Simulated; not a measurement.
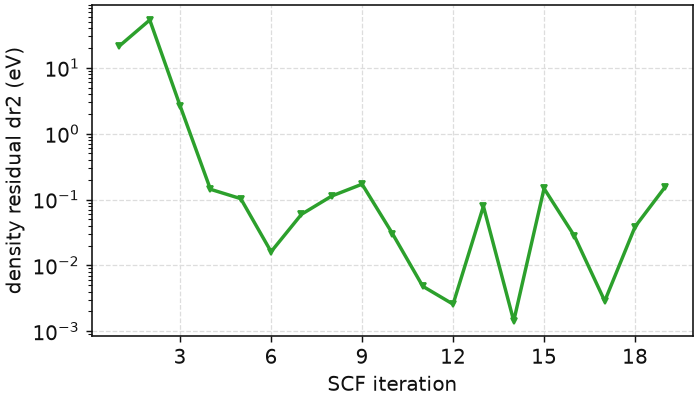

The plot shows the SCF iterations of a calculation: density residual dr2.

SmCd (2 atoms in the cell), run with an electronic-structure code.

```
crystal:
  lattice:
    - [3.771, 0.0, 0.0]
    - [0.0, 3.771, 0.0]
    - [0.0, 0.0, 3.771]
  atoms:
    - { symbol: Sm, position: [0.5, 0.5, 0.5], spin: 5.0, spin_axis: [0, 0, 1] }
    - { symbol: Cd, position: [0.0, 0.0, 0.0] }
magnetization:
  noncollinear: true
  spin_orbit: true
kpoints:
  mp_grid: { grid: [11, 11, 11] }
  band_path:
    path:
      - [0.0, 0.0, 0.0]
      - [0.0, 0.5, 0.0]
      - [0.5, 0.5, 0.0]
      - [0.0, 0.0, 0.0]
      - [0.5, 0.5, 0.5]
      - [0.0, 0.5, 0.0]
      - [0.5, 0.5, 0.5]
      - [0.5, 0.5, 0.0]
    npoints: 14
scf:
  occupations: { method: fermi_dirac, width: 0.08 }
hamiltonian:
  xc: pbe
  pseudopotentials: { kind: paw_fr }
  hubbard: { sites: [{ species: Sm, l: f, u_eff: 4.0 }], double_counting: amf }
output:
  forces: true
  stress: true
  eigenvalues: true
  efg: { contact_densities: true }
  populations: true
  write_density: true
  write_potential: true
  elf: true
  volumetric_format: npy
```

Launched with:
```bash
dft run input.yaml --threads 1 --pin off --max-ram 3072MiB --backend cpu --events-out ev --progress --plain --runs-dir out
```

**How did this run end?**

It did not finish: the time limit cut it off after 19 iterations. The residual wanders between about 1.4 × 10⁻³ and 0.16 over the last 7 steps, with no lasting fall. The program keeps the magnetisation out of the quasi-Newton mixer until iteration 7 and then restarts the mixer with it. From the first spectrum the program read the system as a metal and chose the Kerker preconditioner.

**What is the residual at the start and at the end?**

It starts near 20 and ends near 0.2 eV.

Cost: the run behind this (2 atoms in its input) was stopped at its time limit after 4.3 min of wall time on one thread of Arm Neoverse V1, with a peak memory of 1.1 GiB. The host was shared, and the program was a development build.
